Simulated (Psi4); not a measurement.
**OCS (carbonyl sulfide) at HSE06/def2-TZVP**

What is the vertical ionisation energy of OCS (carbonyl sulfide) at HSE06/def2-TZVP? 

Program for the calculation: Psi4 1.11.

**What was measured.**

NIST CCCBDB quotes, for the gas: dipole moment 0.71 D.

The runs below are set against these values where they give the same quantity.

## 1. The structure to begin with

The species is OCS (3 atoms), meant as a singlet with charge 0. As SMILES, `O=C=S`. The coordinates come from a PBE0-D4/def2-TZVP relaxation.

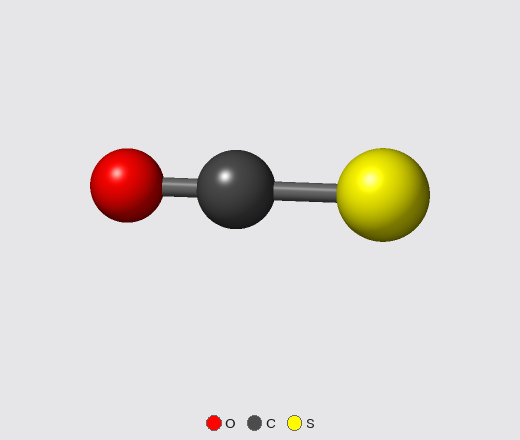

Viewed from a chosen angle; oxygen red, carbon dark grey, sulfur yellow.

## 2. Energy and forces at HSE06/def2-TZVP

Contents of cos.in:

```
memory 1.6 GB

molecule system {
  0 1
  O      0.921990     0.684410     0.582150
  C      0.096740     0.071800     0.061080
  S     -1.018720    -0.756210    -0.643230
  symmetry c1
}

set basis def2-TZVP
set puream true
set e_convergence 1e-09
set d_convergence 1e-08
set scf_type pk
set dft_radial_points 99
set dft_spherical_points 590

e, wfn = gradient("hse06", return_wfn=True)
oeprop(wfn, "MAYER_INDICES", "LOWDIN_CHARGES", "WIBERG_LOWDIN_INDICES")
```

Command:

```sh
$ psi4 -n 1 cos.in cos.out
```

cos.out:

```text
[...]
  Running in c1 symmetry.
[...]
  Nuclear repulsion =   79.654995893813862
[...]
  Multiplicity = 1
[...]
  Nalpha       = 15
  Nbeta        = 15
[...]
    Number of basis functions: 99
[...]
   @RKS iter   1:  -511.20777743631339   -1.62064e-01   6.52783e-03 DIIS/ADIIS
[...]
   @RKS iter  11:  -511.36556383098969    1.06866e-11   2.51838e-09 DIIS
[...]
    Orbital Energies [Eh]
    ---------------------
    Doubly Occupied:
       1A    -89.048501     2A    -19.278469     3A    -10.370819
       4A     -8.020958     5A     -5.956227     6A     -5.950333
       7A     -5.950333     8A     -1.160591     9A     -0.831860
      10A     -0.557141    11A     -0.483820    12A     -0.483820
      13A     -0.473633    14A     -0.303816    15A     -0.303816
[...]
  @RKS Final Energy:  -511.36556383098969
   => Energetics <=
    Nuclear Repulsion Energy =             79.6549958938138616
    One-Electron Energy =                -862.0242708699784089
    Two-Electron Energy =                 301.2953777574645073
    DFT Exchange-Correlation Energy =     -30.2916666122896245
    Empirical Dispersion Energy =           0.0000000000000000
    VV10 Nonlocal Energy =                  0.0000000000000000
    Total Energy =                       -511.3655638309896858
[...]
 Multipole Moments:
 ------------------------------------------------------------------------------------
     Multipole            Electronic (a.u.)      Nuclear  (a.u.)        Total (a.u.)
 ------------------------------------------------------------------------------------
 L = 1.  Multiply by 2.5417464519 to convert [e a0] to [Debye]
 Dipole X            :         -0.0000007            0.0000003           -0.0000005
 Dipole Y            :          0.0000002           -0.0000001            0.0000001
 Dipole Z            :         -0.2611013           -0.0192484           -0.2803498
 Magnitude           :                                                    0.2803498
[...]
  -Total Gradient:
     Atom            X                  Y                   Z
    ------   -----------------  -----------------  -----------------
       1        0.000001205472    -0.000000358772     0.000029159771
       2       -0.000002097521     0.000000624262    -0.000047341073
       3        0.000000891636    -0.000000265369     0.000002203578
[...]
```

Wall time 19 s (1 thread of Intel Xeon 6975P-C (Granite Rapids), shared host); peak memory 0.89 GiB.

## 3. The doublet cation

Contents of cos.xyz:

```xyz
3
COS
O      0.921990     0.684410     0.582150
C      0.096740     0.071800     0.061080
S     -1.018720    -0.756210    -0.643230
```

Contents of cos.py:

```python
import psi4

psi4.set_memory('1600 MB')
psi4.set_num_threads(1)
psi4.set_output_file('run.log', False)

with open('cos.xyz') as f:
    atoms = ''.join(f.readlines()[2:])
geom = psi4.geometry('1 2\n' + atoms + 'symmetry c1')

options = {'reference': 'uks', 'puream': True, 'e_convergence': 1e-09, 'd_convergence': 1e-08, 'scf_type': 'pk', 'dft_radial_points': 99, 'dft_spherical_points': 590, 'maxiter': 100}
psi4.set_options(options)

E, wfn = psi4.gradient("hse06/def2-TZVP", return_wfn=True)
print('gradient / Eh bohr^-1')
print(E.np.round(6))
print(f'energy = {wfn.energy():.10f} Eh')
for k, v in sorted(psi4.core.scalar_variables().items()):
    print(f'{k:45s} {v:18.10f}')
```

Command:

```sh
$ python cos.py
```

run.log:

```text
[...]
  Running in c1 symmetry.
[...]
  Nuclear repulsion =   79.654995893813862
[...]
  Multiplicity = 2
[...]
  Nalpha       = 15
  Nbeta        = 14
[...]
    Number of basis functions: 99
[...]
   @UKS iter   1:  -510.83032260400142    2.15391e-01   5.44799e-03 DIIS/ADIIS
[...]
   @UKS iter  14:  -510.95181988159254   -4.26326e-12   3.93897e-09 DIIS
[...]
   @S^2 Observed:                7.662810163E-01
[...]
    Orbital Energies [Eh]
    ---------------------
    Alpha Occupied:
       1A    -89.407650     2A    -19.597630     3A    -10.663880
       4A     -8.374812     5A     -6.316195     6A     -6.307025
       7A     -6.299491     8A     -1.458768     9A     -1.166007
      10A     -0.846757    11A     -0.786183    12A     -0.781801
      13A     -0.768508    14A     -0.647099    15A     -0.607254
    Alpha Virtual:
      16A     -0.343842    17A     -0.326838    18A     -0.245366
      19A     -0.165534    20A     -0.060240    21A     -0.028014
      22A     -0.017530    23A     -0.005981    24A     -0.004314
      25A      0.034154    26A      0.051291    27A      0.053210
[...]
  @UKS Final Energy:  -510.95181988159254
   => Energetics <=
    Nuclear Repulsion Energy =             79.6549958938138616
    One-Electron Energy =                -852.4983133767320851
    Two-Electron Energy =                 291.9086756480325562
    DFT Exchange-Correlation Energy =     -30.0171780467068601
    Empirical Dispersion Energy =           0.0000000000000000
    VV10 Nonlocal Energy =                  0.0000000000000000
    Total Energy =                       -510.9518198815925416
[...]
 Multipole Moments:
 ------------------------------------------------------------------------------------
     Multipole            Electronic (a.u.)      Nuclear  (a.u.)        Total (a.u.)
 ------------------------------------------------------------------------------------
 L = 1.  Multiply by 2.5417464519 to convert [e a0] to [Debye]
 Dipole X            :          0.0000016            0.0000003            0.0000019
 Dipole Y            :         -0.0000017           -0.0000001           -0.0000017
 Dipole Z            :         -0.6730092           -0.0192484           -0.6922577
 Magnitude           :                                                    0.6922577
[...]
  -Total Gradient:
     Atom            X                  Y                   Z
    ------   -----------------  -----------------  -----------------
       1        0.000000870305    -0.000000411927     0.039377235118
       2       -0.000000807307     0.000000485970    -0.081821864561
       3       -0.000000063212    -0.000000085802     0.042444591307
[...]
```

Standard output:

```text
gradient / Eh bohr^-1
[[ 1.0000e-06 -0.0000e+00  3.9377e-02]
 [-1.0000e-06  0.0000e+00 -8.1822e-02]
 [-0.0000e+00 -0.0000e+00  4.2445e-02]]
energy = -510.9518198816 Eh
CURRENT ENERGY                                   -510.9518198816
CURRENT REFERENCE ENERGY                         -510.9518198816
DD SOLVATION ENERGY                                 0.0000000000
DFT FUNCTIONAL TOTAL ENERGY                      -510.9518198816
DFT TOTAL ENERGY                                 -510.9518198816
DFT VV10 ENERGY                                     0.0000000000
DFT XC ENERGY                                     -30.0171780467
GRID ELECTRONS ALPHA                               14.9999999968
GRID ELECTRONS BETA                                13.9999999977
GRID ELECTRONS TOTAL                               28.9999999945
NUCLEAR REPULSION ENERGY                           79.6549958938
ONE-ELECTRON ENERGY                              -852.4983133767
PCM POLARIZATION ENERGY                             0.0000000000
PE ENERGY                                           0.0000000000
SCF ITERATION ENERGY                             -510.9518198816
SCF ITERATIONS                                     14.0000000000
SCF TOTAL ENERGY                                 -510.9518198816
TWO-ELECTRON ENERGY                               291.9086756480
XC GRID RADIAL POINTS                              99.0000000000
XC GRID SPHERICAL POINTS                          590.0000000000
XC GRID TOTAL POINTS                           165482.0000000000
```

Run time: 25 s. Hardware: 1 thread of Intel Xeon 6975P-C (Granite Rapids), shared host; peak memory 0.9 GiB.

## 4. Outcome

At HSE06/def2-TZVP:

| quantity | value |
| --- | --- |
| singlet OCS: total energy | -511.36556 Eh |
| singlet OCS: dipole moment | 0.71 D |
| singlet OCS: HOMO energy | -8.27 eV |
| singlet OCS: LUMO energy | -1.21 eV |
| singlet OCS: HOMO–LUMO gap | 7.06 eV |
| singlet OCS: largest force on an atom | 0.002 eV/Å |
| doublet cation: total energy | -510.95182 Eh |
| doublet cation: HOMO energy (highest over α and β) | -16.17 eV |
| doublet cation: LUMO energy (lowest over α and β) | -14.22 eV |
| doublet cation: ⟨S²⟩ | 0.766 |
| doublet cation: largest force on an atom | 4.207 eV/Å |
| vertical ionisation energy (to the doublet cation) | 11.259 eV |

The vertical ionisation energy comes to 11.26 eV (1086 kJ/mol). The negative HOMO energy of the first species, 8.27 eV, lies 2.99 eV below that difference. At HSE06/def2-TZVP: Experiment gives 0.71 D for the dipole moment (NIST CCCBDB), so the computed value is within 0.01 D.
